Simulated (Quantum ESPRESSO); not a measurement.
# Tl(001) seen layer by layer

A slab of Tl (space group P6₃/mmc) with (001) faces, 6 atomic planes thick (a = 3.456 Å in the plane). Dots are coloured by the share of each state in the outer layers of the two faces and the vacuum beyond; lines join the levels by number. Taken from a PBEsol calculation by Quantum ESPRESSO (a plane-wave cutoff of 544 eV and 12 × 12 × 1 k-points). Zero is the Fermi level.

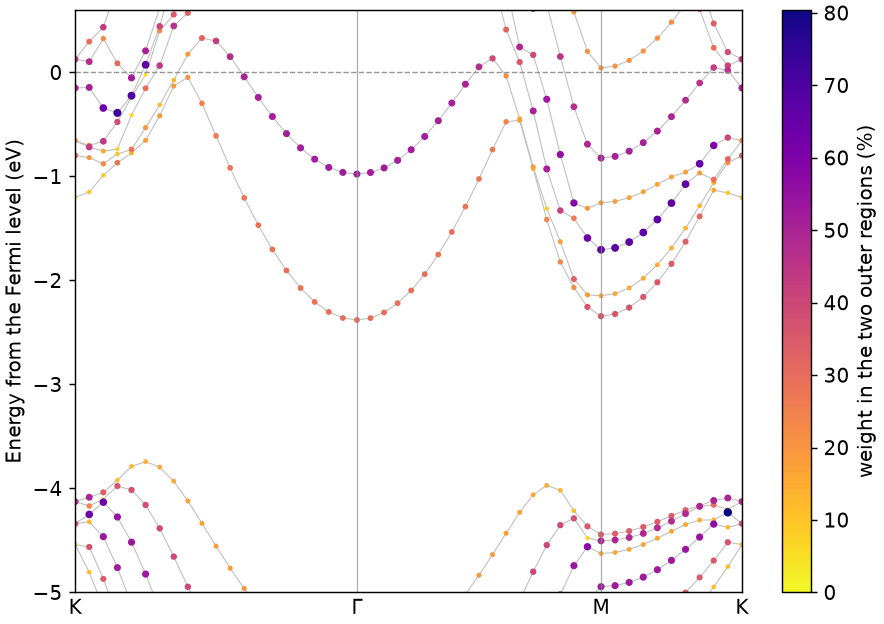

The most surface-bound level at the labelled points is the one at −1.71 eV at M, with 67 % of its weight in the two outer regions.

| point | energy (eV) | weight in the two outer regions (%) | weight in the middle region (%) |
| --- | --- | --- | --- |
| M | −1.71 | 67 | 8 |

A surface state looks like this in a slab calculation. For comparison, half of all levels shown have more than 33 % of their weight in the outer regions and more than 18 % in the middle one. In a film of 6 planes other surface states can reach the middle too and so miss this list.

Spin–orbit coupling is left out. It splits the 6p states of Tl by over 1 eV, so the real states there look different.

Measured cost of this study's runs, whether or not they are used above (Quantum ESPRESSO's pw.x, PBEsol, Tl, 6 atoms, cutoff 544.2 eV), all on 4 MPI ranks of Intel Xeon at 2.50GHz (Skylake/Cascade Lake), shared host:

| run | k-mesh | wall time |
| --- | --- | --- |
| SCF | 12×12×1 | 3.5 min |
| bands at fixed density | – | 6.4 min |

Each time is that of one step. Some steps read the files of earlier runs, which need not all be listed here.

[This study's Quantum ESPRESSO runs used version 7.5.]
